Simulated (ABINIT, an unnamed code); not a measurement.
# CsH (Pm-3m): elastic constants by linear response, part 2 of 3

Aim: elastic and dielectric response of CsH (Pm-3m).

ABINIT 10.8.3; DFT LDA, scalar-relativistic, plane waves, PseudoDojo norm-conserving pseudopotentials.

So far. Step 5 (Linear response at Γ): The acoustic modes at Γ come out as far as 0.1 cm⁻¹ from zero, where they should vanish, a small numerical error; the Born charges miss their sum rule by 4.1e-5 e, which is good. The relaxed cell has a = 3.637 Å (conventional setting).

**6. Zone-centre analysis**

anaddb reads the merged derivatives, imposes the acoustic sum rule and charge neutrality, and adds the LO-TO term along chosen directions. Relaxed-ion constants follow from the clamped ones, the internal strain and the force constants.

anaddb.abi reads:

```
ddb_filepath "gamma_DDB"
output_file "anaddb.abo"
outdata_prefix "anaddb"
asr 1
chneut 1
enunit 2
eivec 1
nph1l 1
qph1l 0.0 0.0 0.0 1.0
dieflag 3
nph2l 3
qph2l 
    1.0 0.0 0.0 0.0
    0.0 0.0 1.0 0.0
    1.0 1.0 1.0 0.0
elaflag 3
instrflag 1
```

mrgddb.in reads:

```
gamma_DDB
merged
2
dfpt_gammao_DS2_DDB
gso_DDB
```

On the command line:

```console
$ mrgddb < mrgddb.in > mrgddb.log
$ OMP_NUM_THREADS=1 anaddb anaddb.abi > anaddb.log
```

anaddb.abo, the main output file:

```text
[banners, grids, parts of the stress and lines that vanish by symmetry left out]
-outvars_anaddb: echo values of input variables ----------------------

 Flags :
[...]
Dielectric Tensor and Effective Charges
[...]
Effective charge tensors after
[...]
Phonon wavevector (reduced coordinates) :  0.00000  0.00000  0.00000
 Phonon energies in Hartree :
[...]
Phonon energies in meV     :
-  0.000000E+00  0.000000E+00  0.000000E+00  5.175507E+01  5.175507E+01
-  5.175507E+01
 Phonon frequencies in cm-1    :
-  0.000000E+00  0.000000E+00  0.000000E+00  4.174328E+02  4.174328E+02
-  4.174328E+02
 Phonon frequencies in Thz     :
-  0.000000E+00  0.000000E+00  0.000000E+00  1.251432E+01  1.251432E+01
-  1.251432E+01
 Phonon energies in Kelvin  :
-  0.000000E+00  0.000000E+00  0.000000E+00  6.005926E+02  6.005926E+02
-  6.005926E+02
[...]
-  1  0.00000000E+00  0.00000000E+00  2.02398824E-03
-     0.00000000E+00  0.00000000E+00  0.00000000E+00
-  2  0.00000000E+00  0.00000000E+00  2.02398517E-03
-     0.00000000E+00  0.00000000E+00  0.00000000E+00
[...]
-  1  0.00000000E+00 -2.02398824E-03  0.00000000E+00
-     0.00000000E+00  0.00000000E+00  0.00000000E+00
-  2  0.00000000E+00 -2.02398517E-03  0.00000000E+00
-     0.00000000E+00  0.00000000E+00  0.00000000E+00
[...]
-  1  2.02398824E-03  0.00000000E+00  0.00000000E+00
-     0.00000000E+00  0.00000000E+00  0.00000000E+00
-  2  2.02398517E-03  0.00000000E+00  0.00000000E+00
-     0.00000000E+00  0.00000000E+00  0.00000000E+00
[...]
-  1  0.00000000E+00  0.00000000E+00  1.76259813E-04
-     0.00000000E+00  0.00000000E+00  0.00000000E+00
-  2  0.00000000E+00  0.00000000E+00 -2.32413851E-02
-     0.00000000E+00  0.00000000E+00  0.00000000E+00
[...]
-  1  0.00000000E+00  1.76259813E-04  0.00000000E+00
-     0.00000000E+00  0.00000000E+00  0.00000000E+00
-  2  0.00000000E+00 -2.32413851E-02  0.00000000E+00
-     0.00000000E+00  0.00000000E+00  0.00000000E+00
[...]
-  1  1.76259813E-04  0.00000000E+00  0.00000000E+00
-     0.00000000E+00  0.00000000E+00  0.00000000E+00
-  2 -2.32413851E-02  0.00000000E+00  0.00000000E+00
-     0.00000000E+00  0.00000000E+00  0.00000000E+00
[...]
-     1         -0.000000     0.000000     0.000001     0.000001
-     2          0.000000    -0.000001     0.000000     0.000001
-     3          0.000001     0.000000    -0.000000     0.000001
-     4         -0.000000     0.000000     1.170367     1.170367
-     5         -0.000000     1.170367    -0.000000     1.170367
-     6          1.170367     0.000000     0.000000     1.170367
[...]
-   1     Real    0.0000E+00  0.0000E+00  0.0000E+00  0.0000E+00  0.0000E+00  0.0000E+00  0.0000E+00
[...]
-   2     Real    0.0000E+00  0.0000E+00  0.0000E+00  0.0000E+00  0.0000E+00  0.0000E+00  0.0000E+00
[...]
-   3     Real    0.0000E+00  0.0000E+00  0.0000E+00  0.0000E+00  0.0000E+00  0.0000E+00  0.0000E+00
[...]
-   4     Real    0.0000E+00  0.0000E+00  7.3993E-04  0.0000E+00  0.0000E+00  0.0000E+00  7.3993E-04
[...]
-   5     Real    0.0000E+00  7.3993E-04  0.0000E+00  0.0000E+00  0.0000E+00  0.0000E+00  7.3993E-04
[...]
-   6     Real    7.3993E-04  0.0000E+00  0.0000E+00  0.0000E+00  0.0000E+00  0.0000E+00  7.3993E-04
[...]
Phonon at Gamma, with non-analyticity in the
[...]
Phonon energies in Hartree :
[...]
Phonon energies in meV     :
-  0.000000E+00  0.000000E+00  0.000000E+00  5.175507E+01  5.175507E+01
-  8.791147E+01
 Phonon frequencies in cm-1    :
-  0.000000E+00  0.000000E+00  0.000000E+00  4.174328E+02  4.174328E+02
-  7.090538E+02
 Phonon frequencies in Thz     :
-  0.000000E+00  0.000000E+00  0.000000E+00  1.251432E+01  1.251432E+01
-  2.125690E+01
 Phonon energies in Kelvin  :
-  0.000000E+00  0.000000E+00  0.000000E+00  6.005926E+02  6.005926E+02
-  1.020170E+03
[...]
-  1  0.00000000E+00  0.00000000E+00  2.02398824E-03
-     0.00000000E+00  0.00000000E+00  0.00000000E+00
-  2  0.00000000E+00  0.00000000E+00  2.02398517E-03
-     0.00000000E+00  0.00000000E+00  0.00000000E+00
[...]
Phonon at Gamma, with non-analyticity in the
[...]
Phonon energies in Hartree :
[...]
Phonon energies in meV     :
-  0.000000E+00  0.000000E+00  0.000000E+00  5.175507E+01  5.175507E+01
-  8.791147E+01
 Phonon frequencies in cm-1    :
-  0.000000E+00  0.000000E+00  0.000000E+00  4.174328E+02  4.174328E+02
-  7.090538E+02
 Phonon frequencies in Thz     :
-  0.000000E+00  0.000000E+00  0.000000E+00  1.251432E+01  1.251432E+01
-  2.125690E+01
 Phonon energies in Kelvin  :
-  0.000000E+00  0.000000E+00  0.000000E+00  6.005926E+02  6.005926E+02
-  1.020170E+03
[...]
Phonon at Gamma, with non-analyticity in the
[...]
Phonon energies in Hartree :
[...]
Phonon energies in meV     :
-  0.000000E+00  0.000000E+00  0.000000E+00  5.175507E+01  5.175507E+01
-  8.791147E+01
 Phonon frequencies in cm-1    :
-  0.000000E+00  0.000000E+00  0.000000E+00  4.174328E+02  4.174328E+02
-  7.090538E+02
 Phonon frequencies in Thz     :
-  0.000000E+00  0.000000E+00  0.000000E+00  1.251432E+01  1.251432E+01
-  2.125690E+01
 Phonon energies in Kelvin  :
-  0.000000E+00  0.000000E+00  0.000000E+00  6.005926E+02  6.005926E+02
-  1.020170E+03
[...]
-  1  5.01965929E-06 -2.02392727E-03 -1.48859357E-05
-     0.00000000E+00  0.00000000E+00  0.00000000E+00
-  2  5.01898069E-06 -2.02392487E-03 -1.48865841E-05
-     0.00000000E+00  0.00000000E+00  0.00000000E+00
[...]
-  1  2.02397862E-03  4.99224894E-06  3.74271298E-06
-     0.00000000E+00  0.00000000E+00  0.00000000E+00
-  2  2.02397622E-03  4.99291202E-06  3.74337795E-06
-     0.00000000E+00  0.00000000E+00  0.00000000E+00
[...]
-  1  2.95290200E-05  1.07218229E-04 -1.36747249E-04
-     0.00000000E+00  0.00000000E+00  0.00000000E+00
-  2 -3.89365740E-03 -1.41376534E-02  1.80313108E-02
-     0.00000000E+00  0.00000000E+00  0.00000000E+00
[...]
-  1  1.40853534E-04 -9.59996484E-05 -4.48538855E-05
-     0.00000000E+00  0.00000000E+00  0.00000000E+00
-  2 -1.85727601E-02  1.26583863E-02  5.91437385E-03
-     0.00000000E+00  0.00000000E+00  0.00000000E+00
[...]
Direction                     Dielectric constant
[...]
Elastic Tensor (clamped ion) (unit:10^2GP):
[...]
Elastic Tensor (relaxed ion) (unit:10^2GP):
[...]
0.0000000   0.0000000   0.0000000  -0.0000000   9.6827939   0.0000000
  -0.0000000   0.0000000   0.0000000  -0.0000000   0.0000000   9.6827938
-
```

Numbers from this step:

| Quantity | Value |
| --- | --- |
| miss of the charge sum rule | 4.10e-5 e |
| mean static dielectric constant | 12.12 |
| highest mode moved by the LO-TO term | 709.0 cm⁻¹ |

No LO-TO term; unit eigenvectors of the mass-weighted matrix, from anaddb's displacements. The modes at Γ (shares of kinetic energy by element, %):

```
mode  frequency (cm⁻¹)  symmetry  Cs %  H %
   1               0.0  acoustic    99    1
   2               0.0  acoustic    99    1
   3               0.0  acoustic    99    1
   4             417.4       T1u     1   99
   5             417.4       T1u     1   99
   6             417.4       T1u     1   99
```

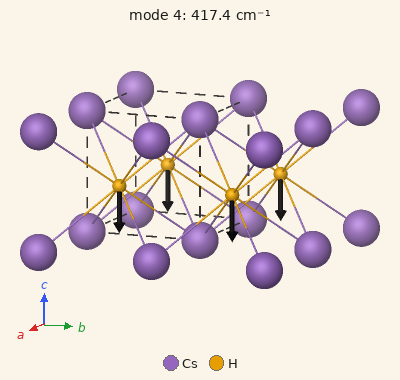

Displacement patterns of mode 4 at Γ; arrows are exaggerated. 2×2×1 cells are drawn. Some periodic images of atoms are drawn too.

Trace of the oscillator strength, degenerate modes summed. Lines of the infrared spectrum (strongest = 100):

```
position (cm⁻¹)  lines merged  IR intensity, relative
            417             3                     100
```

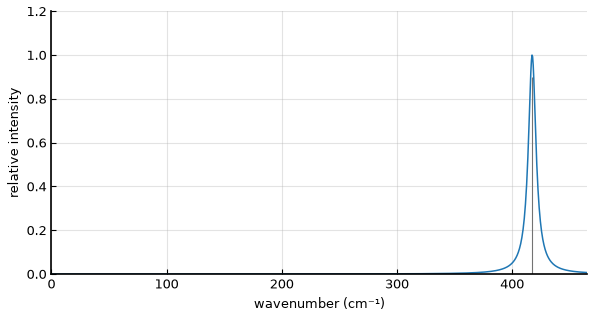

The infrared spectrum, broadened with Lorentzians of width 8 cm⁻¹; bars mark the lines.

Static dielectric tensor (ions relaxed, fixed cell):

```
12.12  0.00  0.00
 0.00 12.12  0.00
 0.00  0.00 12.12
```

C, clamped ions (GPa):

```
51.90  2.38  2.38  0.00  0.00  0.00
 2.38 51.90  2.38  0.00  0.00  0.00
 2.38  2.38 51.90  0.00  0.00  0.00
 0.00  0.00  0.00 10.33  0.00  0.00
 0.00  0.00  0.00  0.00 10.33  0.00
 0.00  0.00  0.00  0.00  0.00 10.33
```

C, relaxed ions (GPa):

```
51.90  2.38  2.38  0.00  0.00  0.00
 2.38 51.90  2.38  0.00  0.00  0.00
 2.38  2.38 51.90  0.00  0.00  0.00
 0.00  0.00  0.00 10.33  0.00  0.00
 0.00  0.00  0.00  0.00 10.33  0.00
 0.00  0.00  0.00  0.00  0.00 10.33
```

The rule moves no optical mode by more than 0.1 cm⁻¹.

**7. Sum rules set otherwise (asr 0)**

Without the rule the raw error of the acoustic modes shows.

Edit anaddb.abi of step 6 so:

```diff
@@ -3,4 +3,4 @@
 outdata_prefix "anaddb"
-asr 1
-chneut 1
+asr 0
+chneut 0
 enunit 2
```

mrgddb.in is that of step 6.

anaddb.abo, the main output file:

```text
[banners, grids, parts of the stress and lines that vanish by symmetry left out]
-outvars_anaddb: echo values of input variables ----------------------

 Flags :
[...]
Dielectric Tensor and Effective Charges
[...]
Effective charge tensors after
[...]
Phonon wavevector (reduced coordinates) :  0.00000  0.00000  0.00000
 Phonon energies in Hartree :
[...]
Phonon energies in meV     :
-  8.662762E-03  8.662840E-03  8.663074E-03  5.175512E+01  5.175512E+01
-  5.175512E+01
 Phonon frequencies in cm-1    :
-  6.986988E-02  6.987052E-02  6.987241E-02  4.174332E+02  4.174332E+02
-  4.174332E+02
 Phonon frequencies in Thz     :
-  2.094646E-03  2.094665E-03  2.094722E-03  1.251433E+01  1.251433E+01
-  1.251433E+01
 Phonon energies in Kelvin  :
-  1.005272E-01  1.005281E-01  1.005308E-01  6.005932E+02  6.005932E+02
-  6.005932E+02
[...]
-  1  0.00000000E+00  0.00000000E+00 -2.02398827E-03
-     0.00000000E+00  0.00000000E+00  0.00000000E+00
-  2  0.00000000E+00  0.00000000E+00 -2.02398108E-03
-     0.00000000E+00  0.00000000E+00  0.00000000E+00
[...]
-  1  0.00000000E+00  2.02398827E-03  0.00000000E+00
-     0.00000000E+00  0.00000000E+00  0.00000000E+00
-  2  0.00000000E+00  2.02398108E-03  0.00000000E+00
-     0.00000000E+00  0.00000000E+00  0.00000000E+00
[...]
-  1  2.02398827E-03  0.00000000E+00  0.00000000E+00
-     0.00000000E+00  0.00000000E+00  0.00000000E+00
-  2  2.02398108E-03  0.00000000E+00  0.00000000E+00
-     0.00000000E+00  0.00000000E+00  0.00000000E+00
[...]
-  1  0.00000000E+00  0.00000000E+00  1.76259456E-04
-     0.00000000E+00  0.00000000E+00  0.00000000E+00
-  2  0.00000000E+00  0.00000000E+00 -2.32413854E-02
-     0.00000000E+00  0.00000000E+00  0.00000000E+00
[...]
-  1  0.00000000E+00  1.76259456E-04  0.00000000E+00
-     0.00000000E+00  0.00000000E+00  0.00000000E+00
-  2  0.00000000E+00 -2.32413854E-02  0.00000000E+00
-     0.00000000E+00  0.00000000E+00  0.00000000E+00
[...]
-  1  1.76259456E-04  0.00000000E+00  0.00000000E+00
-     0.00000000E+00  0.00000000E+00  0.00000000E+00
-  2 -2.32413854E-02  0.00000000E+00  0.00000000E+00
-     0.00000000E+00  0.00000000E+00  0.00000000E+00
[...]
-     1         -0.000000    -0.000000     0.000026     0.000026
-     2          0.000000    -0.000026    -0.000000     0.000026
-     3         -0.000026    -0.000000    -0.000000     0.000026
-     4         -0.000000    -0.000000     1.170388     1.170388
-     5          0.000000     1.170388     0.000000     1.170388
-     6          1.170388    -0.000000     0.000000     1.170388
[...]
-   1     Real    0.0000E+00  0.0000E+00  0.0000E+00  0.0000E+00  0.0000E+00  0.0000E+00  0.0000E+00
[...]
-   2     Real    0.0000E+00  0.0000E+00  0.0000E+00  0.0000E+00  0.0000E+00  0.0000E+00  0.0000E+00
[...]
-   3     Real    0.0000E+00  0.0000E+00  0.0000E+00  0.0000E+00  0.0000E+00  0.0000E+00  0.0000E+00
[...]
-   4     Real    0.0000E+00  0.0000E+00  7.3996E-04  0.0000E+00  0.0000E+00  0.0000E+00  7.3996E-04
[...]
-   5     Real    0.0000E+00  7.3996E-04  0.0000E+00  0.0000E+00  0.0000E+00  0.0000E+00  7.3996E-04
[...]
-   6     Real    7.3996E-04  0.0000E+00  0.0000E+00  0.0000E+00  0.0000E+00  0.0000E+00  7.3996E-04
[...]
Phonon at Gamma, with non-analyticity in the
[...]
Phonon energies in Hartree :
[...]
Phonon energies in meV     :
-  8.662762E-03  8.662840E-03  8.663849E-03  5.175512E+01  5.175512E+01
-  8.791250E+01
 Phonon frequencies in cm-1    :
-  6.986989E-02  6.987052E-02  6.987865E-02  4.174332E+02  4.174332E+02
-  7.090622E+02
 Phonon frequencies in Thz     :
-  2.094646E-03  2.094665E-03  2.094909E-03  1.251433E+01  1.251433E+01
-  2.125715E+01
 Phonon energies in Kelvin  :
-  1.005272E-01  1.005281E-01  1.005398E-01  6.005932E+02  6.005932E+02
-  1.020182E+03
[...]
-  1  0.00000000E+00  0.00000000E+00 -2.02398827E-03
-     0.00000000E+00  0.00000000E+00  0.00000000E+00
-  2  0.00000000E+00  0.00000000E+00 -2.02398108E-03
-     0.00000000E+00  0.00000000E+00  0.00000000E+00
[...]
Phonon at Gamma, with non-analyticity in the
[...]
Phonon energies in Hartree :
[...]
Phonon energies in meV     :
-  8.662840E-03  8.663074E-03  8.663536E-03  5.175512E+01  5.175512E+01
-  8.791250E+01
 Phonon frequencies in cm-1    :
-  6.987052E-02  6.987241E-02  6.987613E-02  4.174332E+02  4.174332E+02
-  7.090622E+02
 Phonon frequencies in Thz     :
-  2.094665E-03  2.094722E-03  2.094834E-03  1.251433E+01  1.251433E+01
-  2.125715E+01
 Phonon energies in Kelvin  :
-  1.005281E-01  1.005308E-01  1.005362E-01  6.005932E+02  6.005932E+02
-  1.020182E+03
[...]
Phonon at Gamma, with non-analyticity in the
[...]
Phonon energies in Hartree :
[...]
Phonon energies in meV     :
-  8.662795E-03  8.662964E-03  8.663691E-03  5.175512E+01  5.175512E+01
-  8.791250E+01
 Phonon frequencies in cm-1    :
-  6.987016E-02  6.987152E-02  6.987738E-02  4.174332E+02  4.174332E+02
-  7.090622E+02
 Phonon frequencies in Thz     :
-  2.094655E-03  2.094695E-03  2.094871E-03  1.251433E+01  1.251433E+01
-  2.125715E+01
 Phonon energies in Kelvin  :
-  1.005276E-01  1.005295E-01  1.005380E-01  6.005932E+02  6.005932E+02
-  1.020182E+03
[...]
-  1  1.40527761E-03 -1.24107235E-03 -7.62537084E-04
-     0.00000000E+00  0.00000000E+00  0.00000000E+00
-  2  1.40527679E-03 -1.24106377E-03 -7.62530200E-04
-     0.00000000E+00  0.00000000E+00  0.00000000E+00
[...]
-  1  1.44371584E-03  1.04604040E-03  9.58130380E-04
-     0.00000000E+00  0.00000000E+00  0.00000000E+00
-  2  1.44368665E-03  1.04601262E-03  9.58102914E-04
-     0.00000000E+00  0.00000000E+00  0.00000000E+00
[...]
-  1  2.95370954E-05  1.07212467E-04 -1.36749562E-04
-     0.00000000E+00  0.00000000E+00  0.00000000E+00
-  2 -3.89473016E-03 -1.41369225E-02  1.80316526E-02
-     0.00000000E+00  0.00000000E+00  0.00000000E+00
[...]
-  1  1.40851543E-04 -9.60056467E-05 -4.48458967E-05
-     0.00000000E+00  0.00000000E+00  0.00000000E+00
-  2 -1.85725355E-02  1.26592030E-02  5.91333249E-03
-     0.00000000E+00  0.00000000E+00  0.00000000E+00
[...]
Direction                     Dielectric constant
[...]
Elastic Tensor (clamped ion) (unit:10^2GP):
[...]
Elastic Tensor (relaxed ion) (unit:10^2GP):
[...]
0.0000000   0.0000000   0.0000000  -0.0000000   9.6827939   0.0000000
  -0.0000000   0.0000000   0.0000000  -0.0000000   0.0000000   9.6827938
-
```

Zone-centre frequencies as printed; negative means imaginary. Modes:

```
mode  frequency (cm⁻¹)
   1              0.07
   2              0.07
   3              0.07
   4             417.4
   5             417.4
   6             417.4
```

[end of part 2 of 3]

[Host names and launcher messages were left out of these logs when they were recorded.]

[Logs are printed without paths, hosts, clocks, repeated set-up lines and the standing remarks that a program may print on its own settings, such as how far it seeks lower states.]

[Hosts, paths, dates, database ids (printed as entryN), source tags and the programs' standing remarks are cut or masked in the printed files.]
